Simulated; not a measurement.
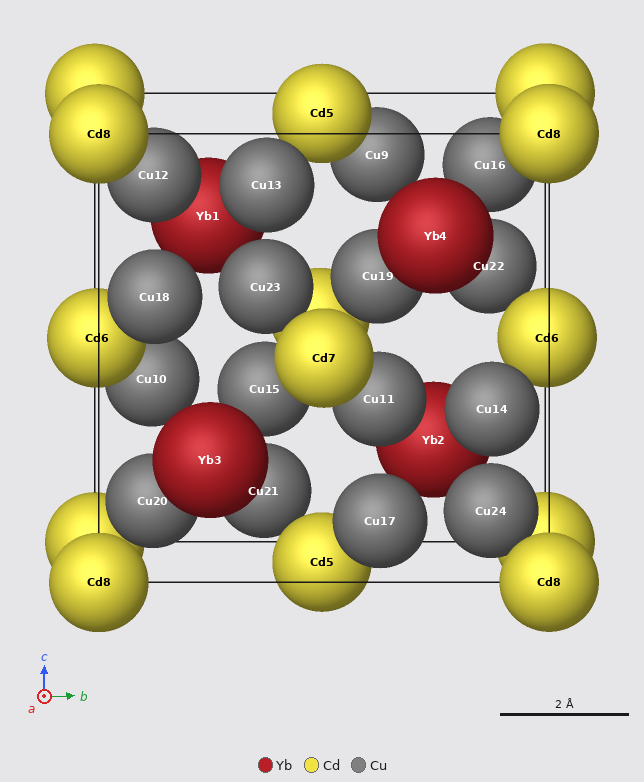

The structure (spheres-only view of the cell of the calculation, seen at an oblique angle; atoms are numbered from 1 in the order of the input). An atom can appear more than once, as a periodic image.

**YbCdCu₄: single-point calculation (part 1 of 2)**

YbCdCu₄ (24 atoms in the cell), computed with DFT, PBEsol, plane waves, PAW, Ueff = 20 eV on Cu d, no spin polarisation.

The structure derives from an entry of the Crystallography Open Database. Some settings of this run were made unusual or wrong on purpose. Figures and captions count atoms from 1; the log counts them from 0 in places.

### Log
```
Yb: projections on atomic orbitals take those of the free atom [Kr 4d10] 4f14 5s2 5p6 5d0 6s2, of charge +0.00 (hamiltonian.pseudopotentials.projection_atoms); the dataset's partial waves leave at most 1.5e-4 of an orbital's norm unspanned inside its sphere
Cd: projections on atomic orbitals take those of the free atom [Ar 3d10] 4s2 4p6 4d10 5s2, of charge +0.00 (hamiltonian.pseudopotentials.projection_atoms); the dataset's partial waves leave at most 1.3e-5 of an orbital's norm unspanned inside its sphere
Cu: projections on atomic orbitals take those of the free atom [Ne] 3s2 3p6 3d10 4s1, of charge +0.00 (hamiltonian.pseudopotentials.projection_atoms); the dataset's partial waves leave at most 2.0e-6 of an orbital's norm unspanned inside its sphere
Engine: dft, aarch64-unknown-linux-gnu
Pseudopotentials: kind: paw
Pseudopotential: Yb, paw, valence charge 24, recommended cutoff 420 eV (normal), Yb.paw
Pseudopotential: Cd, paw, valence charge 20, recommended cutoff 420 eV (normal), Cd.paw
Pseudopotential: Cu, paw, valence charge 19, recommended cutoff 420 eV (normal), Cu.paw
Functional definition: PBEsol
  exchange = pbesol_x
  correlation = pbesol_c
Crystal: 24 atoms, lattice volume = 354.957 Å³
Basis set: ecut = 420 eV, 6931 PW (Γ), exchange–correlation on 96×96×96 points (8 copies of the dense FFT grid, shifted against one another)
Bands: 288, of which v1, the nominal top of the filled ones, is band 240 counted from 1 (239 counted from 0)
Symmetry: 96 space group operations
Space group: F-43m (ITA 216), of the structure as read, at distance tolerance 7.1e-5 Å
k-points: 4 of 27 (time reversal used)
Non-local potential: Yb, projectors of the file, l = 0: 3, l = 1: 2, l = 2: 2, l = 3: 3
Non-local potential: Cd, projectors of the file, l = 0: 3, l = 1: 2, l = 2: 2, l = 3: 1
Non-local potential: Cu, projectors of the file, l = 0: 3, l = 1: 2, l = 2: 3, l = 3: 1
PAW form: soft (Blöchl's): semilocal exchange-correlation on the pseudo side does not see the compensation charge
PAW frozen core: Yb, regenerated for the run's functional, and the local potential with it (the file was generated under x = pbe(κ = 0.804, μ = 0.2195149727645171), c = pbe(β = 0.06672455060314922))
PAW frozen core: Cd, regenerated for the run's functional, and the local potential with it (the file was generated under x = pbe(κ = 0.804, μ = 0.2195149727645171), c = pbe(β = 0.06672455060314922))
PAW frozen core: Cu, regenerated for the run's functional, and the local potential with it (the file was generated under x = pbe(κ = 0.804, μ = 0.2195149727645171), c = pbe(β = 0.06672455060314922))
PAW one-centre angular grid: Yb, 590 points (default); XC on 64 Gauss nodes
PAW one-centre angular grid: Cd, 590 points (default); XC on 64 Gauss nodes
PAW one-centre angular grid: Cu, 590 points (default); XC on 64 Gauss nodes
Initial density: superposition of atomic densities (chi_scale 0.1, normalization cell, long waves of neutral atoms under a Hubbard term (reshape's long-wave potential 0.00 eV rms, cloud 2.76 Å wide))
Initial wavefunctions: pseudopotential atomic-orbital guess
Functional: x = pbesol(κ = 0.804, μ = 0.12345679012345678), c = pbesol(β = 0.046)
SCF iter   1: F=—  HF=-192852.275469 eV  |F-HF|=—  |Δ(HF+E_count)|=         —  Δρ=9.73e-2  dr2=2.46e1  ethr=3.10e-3  ⟨swp⟩=4.2  Hψ=4609  notcnv=0  defer=28
preconditioner: auto → Kerker (q_TF=auto, 2.869 Å⁻¹)  [metal: Δε(μ)=0.013 eV  Ē_g=13.936 eV  σ=0.050 eV  W_gap=0.14  n_scr=146 (ndim 8)  ℏωp=34.8 eV  f_vac=0.000  D(μ)=64.43/eV (n_scr^D=1140)]
SCF iter   2: F=—  HF=-192858.796226 eV  |F-HF|=—  |Δ(HF+E_count)|=    6.52e0  Δρ=8.52e-2  dr2=2.06e1  ethr=3.10e-3  ⟨swp⟩=3.8  Hψ=2308  notcnv=0  defer=154
preconditioner: auto → Resta (q_TF=auto, 2.869 Å⁻¹)  ε∞=6.5  [insulator: Δε(μ)=0.080 eV  Ē_g=14.828 eV  σ=0.050 eV  W_gap=0.73  n_scr=146 (ndim 8)  ℏωp=34.8 eV  f_vac=0.000  D(μ)=18.46/eV (n_scr^D=170)  ε∞_Penn≈6.5]
SCF iter   3: F=—  HF=-192849.001026 eV  |F-HF|=—  |Δ(HF+E_count)|=    9.80e0  Δρ=4.23e-2  dr2=5.53e0  ethr=3.10e-3  ⟨swp⟩=4.0  Hψ=1995  notcnv=0  defer=166
SCF iter   4: F=—  HF=-192850.717755 eV  |F-HF|=—  |Δ(HF+E_count)|=    1.72e0  Δρ=1.40e-1  dr2=6.76e1  ethr=1.15e-3  ⟨swp⟩=5.8  Hψ=2117  notcnv=0  defer=178  recentre
SCF iter   5: F=—  HF=-192847.959330 eV  |F-HF|=—  |Δ(HF+E_count)|=    2.76e0  Δρ=2.80e-2  dr2=2.45e0  ethr=1.15e-3  ⟨swp⟩=3.0  Hψ=2100  notcnv=0  defer=146
SCF iter   6: F=—  HF=-192847.757318 eV  |F-HF|=—  |Δ(HF+E_count)|=   2.02e-1  Δρ=1.56e-2  dr2=7.35e-1  ethr=5.10e-4  ⟨swp⟩=2.0  Hψ=2070  notcnv=0  defer=162
SCF iter   7: F=—  HF=-192847.748554 eV  |F-HF|=—  |Δ(HF+E_count)|=   8.76e-3  Δρ=2.85e-3  dr2=2.48e-2  ethr=1.53e-4  ⟨swp⟩=2.2  Hψ=1171  notcnv=0  defer=165
SCF iter   8: F=—  HF=-192847.749989 eV  |F-HF|=—  |Δ(HF+E_count)|=   1.43e-3  Δρ=5.07e-3  dr2=8.71e-2  ethr=5.17e-6  ⟨swp⟩=2.0  Hψ=1886  notcnv=0  defer=165
SCF iter   9: F=—  HF=-192847.753689 eV  |F-HF|=—  |Δ(HF+E_count)|=   3.70e-3  Δρ=6.65e-3  dr2=1.51e-1  ethr=5.17e-6  ⟨swp⟩=1.2  Hψ=1074  notcnv=0  defer=165
SCF iter  10: F=—  HF=-192847.746646 eV  |F-HF|=—  |Δ(HF+E_count)|=   7.04e-3  Δρ=7.76e-4  dr2=2.48e-3  ethr=5.17e-6  ⟨swp⟩=2.0  Hψ=1329  notcnv=0  defer=165
SCF iter  11: F=—  HF=-192847.746507 eV  |F-HF|=—  |Δ(HF+E_count)|=   1.39e-4  Δρ=2.48e-4  dr2=2.59e-4  ethr=5.16e-7  ⟨swp⟩=1.2  Hψ=1248  notcnv=0  defer=165
SCF iter  12: F=—  HF=-192847.746533 eV  |F-HF|=—  |Δ(HF+E_count)|=   2.54e-5  Δρ=2.40e-5  dr2=3.19e-6  ethr=5.39e-8  ⟨swp⟩=2.0  Hψ=1729  notcnv=0  defer=165
SCF iter  13: F=—  HF=-192847.747054 eV  |F-HF|=—  |Δ(HF+E_count)|=   5.22e-4  Δρ=1.18e-5  dr2=2.99e-7  ethr=6.64e-10  ⟨swp⟩=2.2  Hψ=1953  notcnv=0  defer=165
SCF iter  14: F=—  HF=-192847.747054 eV  |F-HF|=—  |Δ(HF+E_count)|=   7.21e-8  Δρ=7.69e-6  dr2=9.12e-8  ethr=2.08e-11  ⟨swp⟩=12.0  Hψ=6892  notcnv=0
SCF iter  15: F=-192847.747054 eV  HF=-192847.747054 eV  |F-HF|=1.89e-9  |Δ(HF+E_count)|=   4.65e-8  Δρ=1.10e-6  dr2=4.02e-9  ethr=1.90e-11  ⟨swp⟩=5.0  Hψ=4393  notcnv=0
SCF 1 converged in 15 iterations: F = -192847.747054 eV  dr2 = 4.02e-9
  greatest PAW one-centre occupation: 1.000 electrons in one spin orbital (limit 2), on the Cd atom at site 7 (counted from 0), in its partial waves of l = 0
```

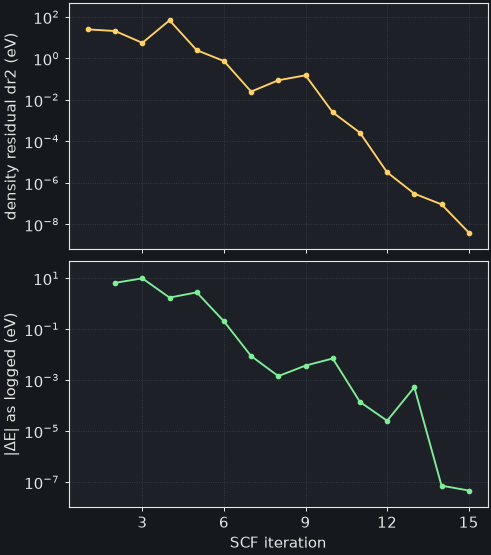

Convergence of the self-consistent field: density residual dr2 and size of the energy change against the SCF iteration. The residual falls unevenly and jumps up by a factor of two or more 2 times on the way down.

```
SCF converged after 15 iterations
Free energy (F): -192847.747054 eV
Harris-Foulkes:  -192847.747054 eV  (|F-HF|=1.89e-9)
Internal energy: -192847.701551 eV  (E = F + TS)
E sigma→0 (E₀):  -192847.724303 eV
Entropy (-TS):   -0.045503 eV (-1.896 meV/atom)
Fermi energy:    16.316867 eV
--- Per-component energies (eV) ---
  E_band       = -7642.548378
  E_kinetic    = 8338.294102
  E_local      = -99219.462948  (includes V_loc(G=0)·N_el)
  E_nonlocal   = 8832.238520
  E_hartree    = 44380.328181
  E_xc         = -2782.716104
  E_vxc        = -3552.483747  (∫ρ·V_xc dr)
  E_hubbard    = 9.753225  (on-site DFT+U / exact-exchange correction)
  E_vhub       = -1570.679599  (the Hubbard potential's part of the band-sum identity)
  E_paw        = -71204.805088  (= ΣΔE_a)
  E_vpaw       = -9231.124918  (= ΣTr[D̂ρ^β])
  E_aug_tail   = 0.005019  (compensation charges beyond the density's cutoff)
  E_ewald      = -81210.520308
  E_core_change = 9.183850  (= ΣΔE_core)
  E_smearing   = -0.045503  (= −TS)
  E_closure    = -0.000000  (closes the sum)
  Σ components = -192847.747054   (vs F -192847.747054, Δ=0.00e0)
--- Forces (eV/Å), atoms counted from 1 ---
  atom   1  Yb     0.00000000    -0.00000000     0.00000000
  atom   2  Yb     0.00000000    -0.00000000    -0.00000000
  atom   3  Yb     0.00000000    -0.00000000     0.00000000
  atom   4  Yb     0.00000000    -0.00000000     0.00000000
  atom   5  Cd    -0.00000000     0.00000000    -0.00000000
  atom   6  Cd    -0.00000000     0.00000000     0.00000000
  atom   7  Cd    -0.00000000    -0.00000000    -0.00000000
  atom   8  Cd    -0.00000000    -0.00000000    -0.00000000
  atom   9  Cu    -0.05322539     0.05322539    -0.05322539
  atom  10  Cu    -0.05322539     0.05322539    -0.05322539
  atom  11  Cu    -0.05322539     0.05322539    -0.05322539
  atom  12  Cu    -0.05322539     0.05322539    -0.05322539
  atom  13  Cu    -0.05322539    -0.05322539     0.05322539
  atom  14  Cu    -0.05322539    -0.05322539     0.05322539
  atom  15  Cu    -0.05322539    -0.05322539     0.05322539
  atom  16  Cu    -0.05322539    -0.05322539     0.05322539
  atom  17  Cu     0.05322539     0.05322539     0.05322539
  atom  18  Cu     0.05322539     0.05322539     0.05322539
  atom  19  Cu     0.05322539     0.05322539     0.05322539
  atom  20  Cu     0.05322539     0.05322539     0.05322539
  atom  21  Cu     0.05322539    -0.05322539    -0.05322539
  atom  22  Cu     0.05322539    -0.05322539    -0.05322539
  atom  23  Cu     0.05322539    -0.05322539    -0.05322539
  atom  24  Cu     0.05322539    -0.05322539    -0.05322539
  max |Σ_I F_I| component: 3.61e-16 eV/Å
--- Stress (GPa, compression-positive) ---
        8.049370      -0.000000      -0.000000
       -0.000000       8.049370       0.000000
       -0.000000       0.000000       8.049370
  P = ⅓ Tr σ = 8.0494 GPa (80.494 kbar)
--- Band table (eV) ---
  k-point 0: bands = ["-93.5716", "-93.5654", "-93.5654", "-93.5654", "-93.5585", "-93.5585", "-93.5585", "-93.5578", "-93.5578", "-93.5578", ... 78 levels left out ..., "-7.2950", "-7.2950", "-7.2950", "-7.2950", "-7.2950", "-7.2801", "-7.2801", "-7.2801", "3.6971", "4.3768", "4.3768", "4.3768", "4.7602", "4.7602", "4.7602", "4.8014", "4.8014", "4.8014", "4.8478", "4.8478", "4.8685", "4.8685", "4.8685", "4.8913", "4.8913", "4.8913", "4.9105", "4.9105", "4.9105",
      "4.9105", "4.9105", "4.9105", "4.9712", "4.9712", "4.9712", "5.2241", "5.2241", "5.2241", "5.3195", "5.3195", "5.3195", "5.5200", "5.5200", "5.5200", "5.5223", "5.5223", "5.5223", "5.5223", "5.5223", "5.5223", "5.6813", "5.6813", "5.6813", "5.7130", "5.7130", "5.7130", "5.7130", "5.7130", "5.7130", "6.2059", "6.2059", "6.2059", "6.2441", "6.2441", "6.2441", "6.2441", "6.2441", "6.2441", "6.2704",
      "6.2704", "6.3216", "6.3216", "6.3216", "6.3438", "6.3438", "6.3438", "6.3492", "6.3492", "6.3492", "6.3492", "6.3492", "6.3492", "6.3695", "6.3695", "6.3695", "7.1698", "7.1698", "7.1698", "7.8108", "7.8108", "7.8108", "7.8979", "7.8979", "7.8979", "7.9325", "7.9325", "7.9903", "7.9903", "7.9903", "8.0823", "8.0823", "8.0823", "8.0823", "8.0823", "8.0823", "8.1427", "8.1559", "8.1559", "8.1559",
      "11.5311", "11.5311", "11.5311", "12.1013", "12.1013", "12.1013", "13.9570", "13.9570", "13.9570", "15.7340", "15.7340", "15.7340", "15.7340", "15.7340", "15.7340", "15.8142", "15.8682", "15.8682", "15.8682", "16.0190", "16.0190", "16.0190", "16.0300", "16.0300", "16.0300", "16.0300", "16.0300", "16.0300", "16.0317", "16.0317", "16.0317", "16.0328", "16.0328", "16.0328", "16.0342", "16.0342", "16.0342", "16.1400", "16.1400", "16.1400",
      "16.2233", "16.2233", "16.2233", "16.2233", "16.2233", "16.2233", "16.7792", "16.7792", "16.7792", "17.0198", "18.0746", "18.0746", "19.5416", "19.5416", "19.5416", "19.7428", "20.1448", "20.1448", "20.1448", "20.1448", "20.1448", "20.1448", "20.4389", "20.4389", "20.4389", "22.2227", "22.2227", "22.2227", "23.8762", "23.8762", "23.8762", "24.0728", "24.0728", "24.0728", "24.7547", "24.7547", "24.7547", "24.9002", "24.9002", "24.9002",
      "25.7343", "26.0242", "26.0242", "26.0242", "26.0626", "26.0626", "26.0626", "26.0626", "26.0626", "26.0626", "26.8039"]
```

The run behind this (24 atoms in its input) took 16 s on 8 threads of Arm Neoverse V2, with a peak memory of 2.3 GiB. The command was `dft run input.yaml --threads 8 --pin off --max-ram 14336MiB --backend cpu --events-out ev --progress --plain --runs-dir out`. The host was shared with other jobs. The program was a development build.
